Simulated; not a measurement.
# Mode Grüneisen parameters of ZrS₂

ZrS₂ in the trigonal space group P3̄m1, with a = 3.595 Å and c = 5.653 Å. Phonons computed with LDA by linear response on a 3 × 3 × 2 mesh of wavevectors (a plane-wave cutoff of 420 eV and 12 × 12 × 6 k-points).

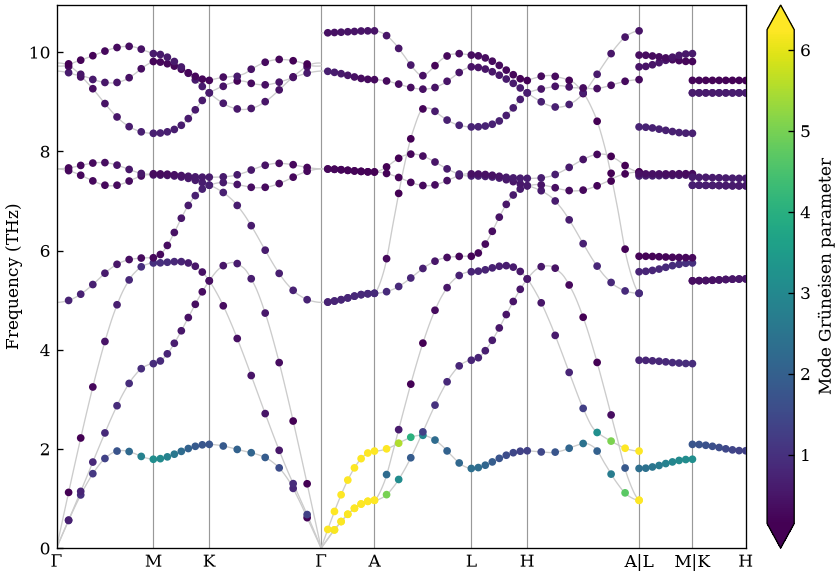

The Grüneisen parameter of a mode, −d ln ω / d ln V, tells how its frequency responds to a change of volume; here it comes from phonons at 98.5 and 101.5 % of the volume. Apart from Γ itself it runs on this path from −0.15 (between A and L, about 25 % of the way from A, 7.15 THz) to 7.64 (at A, 1.96 THz).

Cost of the run (DFPT phonons, LDA, ZrS2, 3 atoms, k-mesh 12×12×6, cutoff 420 eV, q-mesh 3×3×2): 15 s of wall time on 1 × NVIDIA GB200 (shared by up to 2 runs) with 18 threads of Arm Neoverse V2, shared host.
